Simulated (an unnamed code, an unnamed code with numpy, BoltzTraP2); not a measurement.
# Band extrema and thermoelectric coefficients of BN, part 5 of 6

Aim: where do the bands of BN have their extrema, how heavy are electrons and holes, and what Seebeck coefficient follows?

unnamed code; DFT PBE, scalar-relativistic, plane waves, PAW.

So far, gap on the ground-state mesh (eV): step 2 (a first look on a coarse mesh) 4.41; step 3 (relaxation) 4.39; step 5 (tighter thresholds) 4.36; step 9 (effective masses) 4.36.

The database entry behind the starting cell differs from later determinations by our own check (about 0.3 % short, minor phase), so it need not match the best structure at ambient conditions.

### 10. Boltzmann transport at constant relaxation time

The bands are interpolated by star functions and summed on a fine mesh. With rigid bands and one relaxation time τ, the Seebeck coefficient is free of τ and the conductivities scale with it.

This step: DFT PBE, scalar-relativistic, plane waves, PAW (unnamed code with numpy post-processing).

This step gave:

- hole density-of-states mass at 300 K: 6.06 m_e, all valleys
- electron density-of-states mass at 300 K: 0.721 m_e, all valleys; rough where light
- gap used: 4.363 eV

Rigid bands, constant relaxation time; rows that the mesh does not resolve are left out; y agrees with x. Transport, by row, the first 40 of 48 rows:

```
T (K)  doping (cm^-3, + holes)  mu - E_VBM (eV)  S x (uV/K)  S z (uV/K)  sigma/tau x (1/(Ω m s))  sigma/tau z (1/(Ω m s))  kappa_e/tau x (W/(m K s))  kappa_e/tau z (W/(m K s))  S² sigma/tau x (W/(m K² s))  S² sigma/tau z (W/(m K² s))  R_H, B along z (cm³/C)  Lorenz number (1e-8 V²/K²)  conductivity mass (m_e)  minority/majority carriers  mean S with tau ~ 1/DOS (uV/K)
  300                 -1.00e21            4.648      -140.7       -46.6                  3.86e19                  3.26e19                    3.10e14                    2.45e14                      7.63e11                      7.08e10                -0.00261                        2.63                    0.771                    3.10e-79                            58.2
  300                 -3.00e20             4.57      -128.3       -52.4                  9.91e18                  1.96e19                    1.24e14                    1.43e14                      1.63e11                      5.38e10                  -0.016                        3.31                    0.643                    2.10e-77                            13.7
  300                 -1.00e20             4.47       -99.5       -92.2                  3.06e18                  7.76e18                    2.59e13                    5.02e13                      3.02e10                      6.59e10                 -0.0613                        2.45                    0.609                    3.00e-75                           -61.1
  300                 -3.00e19            4.399      -166.3        -173                  9.27e17                  2.24e18                    6.13e12                    1.34e13                      2.56e10                      6.70e10                  -0.208                        2.09                     0.62                    1.60e-73                          -133.7
  300                 -1.00e19            4.358      -250.4      -260.1                  3.11e17                  7.26e17                    1.90e12                    4.20e12                      1.95e10                      4.91e10                  -0.624                        1.98                    0.627                    2.30e-72                          -216.4
  300                 -3.00e18            4.323      -350.6        -361                  9.36e16                  2.15e17                    5.52e11                    1.23e12                      1.15e10                      2.80e10                   -2.08                        1.93                     0.63                    3.00e-71                          -315.7
  300                 -1.00e18            4.293      -444.3      -454.9                  3.12e16                  7.15e16                    1.82e11                    4.07e11                       6.16e9                      1.48e10                   -6.24                        1.92                    0.631                    2.80e-70                            -409
  300                 -1.00e17            4.233      -642.2      -652.9                  3.12e15                  7.13e15                    1.81e10                    4.05e10                       1.29e9                       3.04e9                   -62.4                        1.91                    0.632                    2.90e-68                          -606.8
  300                  1.00e17           0.2127       880.6       895.3                  3.97e15                  5.95e13                    1.71e10                     2.72e8                       3.08e9                     47700000                    66.1                        1.44                     1.06                    2.90e-68                           880.6
  300                  1.00e18           0.1532       682.2       696.9                  3.97e16                  5.95e14                    1.71e11                     2.73e9                      1.85e10                       2.89e8                    6.61                        1.44                     1.06                    2.90e-70                           682.2
  300                  3.00e18           0.1247       587.5       602.2                  1.19e17                  1.79e15                    5.14e11                     8.19e9                      4.11e10                       6.48e8                     2.2                        1.44                     1.06                    3.20e-71                           587.5
  300                  1.00e19           0.0933       483.7       498.3                  3.97e17                  5.96e15                    1.72e12                    2.74e10                      9.29e10                       1.48e9                   0.661                        1.44                     1.06                    2.90e-72                           483.7
  300                  3.00e19           0.0642       388.8       403.3                  1.19e18                  1.80e16                    5.20e12                    8.29e10                      1.80e11                       2.92e9                    0.22                        1.45                     1.05                    3.10e-73                           388.7
  300                  1.00e20           0.0304       284.4       298.6                  4.00e18                  6.08e16                    1.78e13                    2.86e11                      3.23e11                       5.42e9                  0.0655                        1.49                     1.05                    2.50e-74                           284.1
  300                  3.00e20           -0.006       188.7       201.6                  1.21e19                  1.90e17                    5.80e13                    9.41e11                      4.32e11                       7.73e9                  0.0214                        1.59                     1.04                    2.10e-75                           187.5
  300                  1.00e21          -0.0706        89.5        97.8                  4.08e19                  6.98e17                    2.38e14                    4.05e12                      3.27e11                       6.68e9                   0.006                        1.94                     1.03                    5.10e-77                            85.4
  600                 -1.00e21            4.604      -213.6       -94.6                  3.75e19                  2.72e19                    5.52e14                    3.86e14                      1.71e12                      2.43e11                -0.00196                        2.43                    0.827                    1.50e-39                            16.6
  600                 -3.00e20             4.51      -260.2      -125.2                  1.06e19                  1.38e19                    2.45e14                    1.88e14                      7.14e11                      2.16e11                 -0.0106                        3.24                    0.727                    3.20e-38                           -41.9
  600                 -1.00e20            4.426      -291.3      -181.4                  3.34e18                  5.84e18                    9.51e13                    7.36e13                      2.83e11                      1.92e11                 -0.0421                        3.52                    0.676                    4.90e-37                          -115.4
  600                 -3.00e19            4.346      -357.9      -269.4                  9.80e17                  1.89e18                    2.85e13                    2.26e13                      1.25e11                      1.37e11                  -0.157                        3.45                    0.659                    7.50e-36                          -207.7
  600                 -1.00e19            4.284      -440.5      -359.6                  3.25e17                  6.40e17                    9.40e12                    7.54e12                      6.30e10                      8.28e10                  -0.488                         3.4                    0.655                    7.60e-35                          -298.4
  600                 -3.00e18            4.219      -539.9      -461.8                  9.73e16                  1.93e17                    2.80e12                    2.26e12                      2.84e10                      4.12e10                   -1.64                        3.38                    0.654                    8.80e-34                          -400.7
  600                 -1.00e18            4.162      -633.4        -556                  3.24e16                  6.44e16                    9.32e11                    7.53e11                      1.30e10                      1.99e10                   -4.94                        3.37                    0.654                    8.10e-33                            -495
  600                 -1.00e17            4.042      -831.2      -754.2                  3.24e15                  6.45e15                    9.31e10                    7.53e10                       2.24e9                       3.67e9                   -49.5                        3.37                    0.654                    8.10e-31                          -693.2
  600                  1.00e17           0.4598       936.2         948                  4.02e15                  6.69e13                    3.52e10                     6.18e8                       3.52e9                     60100000                    60.6                        1.46                     1.04                    8.10e-31                           930.6
  600                  1.00e18           0.3408       737.8       749.6                  4.02e16                  6.69e14                    3.52e11                     6.18e9                      2.19e10                       3.76e8                    6.06                        1.46                     1.04                    8.10e-33                           732.2
  600                  3.00e18           0.2839       643.1       654.9                  1.20e17                  2.01e15                    1.06e12                    1.85e10                      4.99e10                       8.61e8                    2.02                        1.46                     1.04                    9.00e-34                           637.5
  600                  1.00e19           0.2214       539.3       551.1                  4.02e17                  6.70e15                    3.53e12                    6.19e10                      1.17e11                       2.03e9                   0.606                        1.46                     1.04                    8.00e-35                           533.7
  600                  3.00e19           0.1638       444.6       456.3                  1.21e18                  2.01e16                    1.06e13                    1.87e11                      2.38e11                       4.19e9                   0.202                        1.47                     1.04                    8.80e-36                           438.9
  600                  1.00e20            0.099       340.8       352.2                  4.02e18                  6.74e16                    3.59e13                    6.32e11                      4.67e11                       8.36e9                  0.0603                        1.49                     1.04                    7.50e-37                           334.9
  600                  3.00e20           0.0346       245.9       256.8                  1.21e19                  2.05e17                    1.12e14                    1.98e12                      7.30e11                      1.35e10                  0.0198                        1.54                     1.04                    7.20e-38                           239.5
  600                  1.00e21          -0.0568         144       152.8                  4.00e19                  7.08e17                    4.16e14                    7.58e12                      8.30e11                      1.65e10                 0.00568                        1.73                     1.05                    3.70e-39                           135.8
  900                 -1.00e21            4.551      -258.1      -143.1                  3.72e19                  2.20e19                    6.91e14                    4.26e14                      2.48e12                      4.51e11                -0.00133                        2.08                    0.877                    3.60e-26                           -40.1
  900                 -3.00e20            4.436      -339.6      -199.9                  1.09e19                  9.34e18                    2.65e14                    1.78e14                      1.25e12                      3.73e11                -0.00648                        2.53                    0.816                    5.30e-25                          -106.3
  900                 -1.00e20             4.34      -417.1      -272.5                  3.56e18                  3.64e18                    1.02e14                    6.76e13                      6.20e11                      2.71e11                 -0.0233                         2.8                    0.785                    5.50e-24                          -185.9
  900                 -3.00e19            4.241      -511.5      -366.8                  1.06e18                  1.17e18                    3.25e13                    2.13e13                      2.77e11                      1.57e11                  -0.084                        2.92                    0.771                    6.50e-23                            -283
  900                 -1.00e19            4.154        -603      -458.6                  3.52e17                  3.97e17                    1.11e13                    7.21e12                      1.28e11                      8.34e10                  -0.258                        2.96                    0.767                    6.00e-22                          -375.6
  900                 -3.00e18             4.06      -705.6      -561.3                  1.06e17                  1.20e17                    3.34e12                    2.17e12                      5.26e10                      3.78e10                  -0.869                        2.97                    0.766                    6.70e-21                          -478.6
  900                 -1.00e18            3.974      -799.9      -655.7                  3.52e16                  4.00e16                    1.12e12                    7.26e11                      2.25e10                      1.72e10                   -2.61                        2.98                    0.766                    6.10e-20                          -573.1
  900                 -1.00e17            3.796      -998.2        -854                  3.52e15                  4.01e15                    1.12e11                    7.26e10                       3.51e9                       2.92e9                   -26.2                        2.98                    0.765                    6.10e-18                          -771.4
```

Mean of the diagonal. Table of Seebeck coefficient by p-type doping:

```csv
p-type doping (cm^-3),300 K (μV/K),600 K (μV/K),900 K (μV/K)
1.0e17,886,940,976
1.0e18,687,742,777
3.0e18,592,647,682
1.0e19,489,543,579
3.0e19,394,448,484
1.0e20,289,345,380
3.0e20,193,250,286
1.0e21,92.3,147,183
```

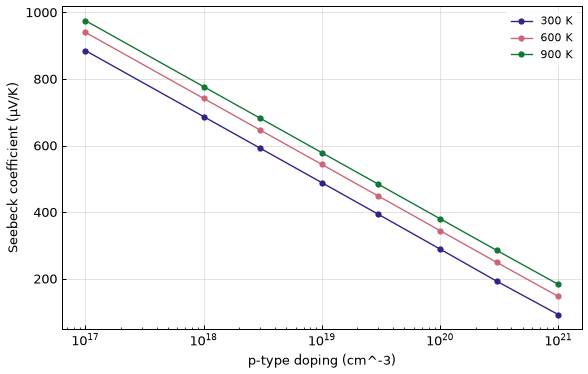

Seebeck coefficient, plotted against p-type doping.

The density of states has structure finer than the step of the table below, so its rows give means over 0.25 eV, whole bins alone (the curve runs from -1.5 to 5.86 eV). Peaks (eV: height): -1.420: 1.56, -0.860: 1.65, 4.740: 2.36.

Density of states against energy, zero at the valence-band maximum; means over each step:

```
energy (eV)  density of states (states/eV/cell)
      -1.25                                1.12
      -1.00                                1.47
      -0.75                                1.36
      -0.50                               0.917
      -0.25                               0.722
       0.00                               0.319
       0.25                                   0
       0.50                                   0
       0.75                                   0
       1.00                                   0
       1.25                                   0
       1.50                                   0
       1.75                                   0
       2.00                                   0
       2.25                                   0
       2.50                                   0
       2.75                                   0
       3.00                                   0
       3.25                                   0
       3.50                                   0
       3.75                                   0
       4.00                                   0
       4.25                             0.00161
       4.50                              0.0892
       4.75                                1.84
       5.00                                1.96
       5.25                                1.32
       5.50                                1.12
```

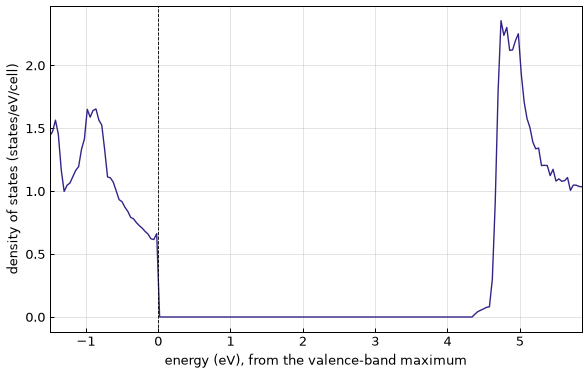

Density of states, plotted against energy.

Settings: bands on 27×27×8 points, 2359 star functions (5 a point), sums on 165×165×42; no shift of the gap.

The thermal density-of-states mass of electrons, 0.72 mₑ, agrees with 0.68 mₑ from the curvature and the valley count.

Wall times in the study that this comes from, which may hold more runs than are used here (unnamed code, PBE, BN, 4 atoms, cutoff 420 eV), all on 2 threads of Arm Neoverse V1, shared host:

| run | k-mesh | dense mesh | runs | wall time |
| --- | --- | --- | --- | --- |
| SCF | 9×9×4 | – | 1 | 0.59 s |
| cell relaxation | 12×12×4 | – | 3 | 2.2 to 30 s each |
| SCF, dense-mesh levels and bands, from a saved state | 12×12×4 | 27×27×8 | 1 | 6.1 s |
| SCF and states at listed k-points, from a saved state | 12×12×4 | – | 3 | 1.4 to 3.8 s each |

[end of part 5 of 6]

[Launcher and loader lines and one remark on files are left out of these logs.]

[Logs are printed without paths, hosts, clocks, repeated set-up lines and the standing remarks that a program may print on its own settings, such as how far it seeks lower states.]

[Hosts, paths, dates, database ids (printed as entryN), source tags and the programs' standing remarks are cut or masked in the printed files.]
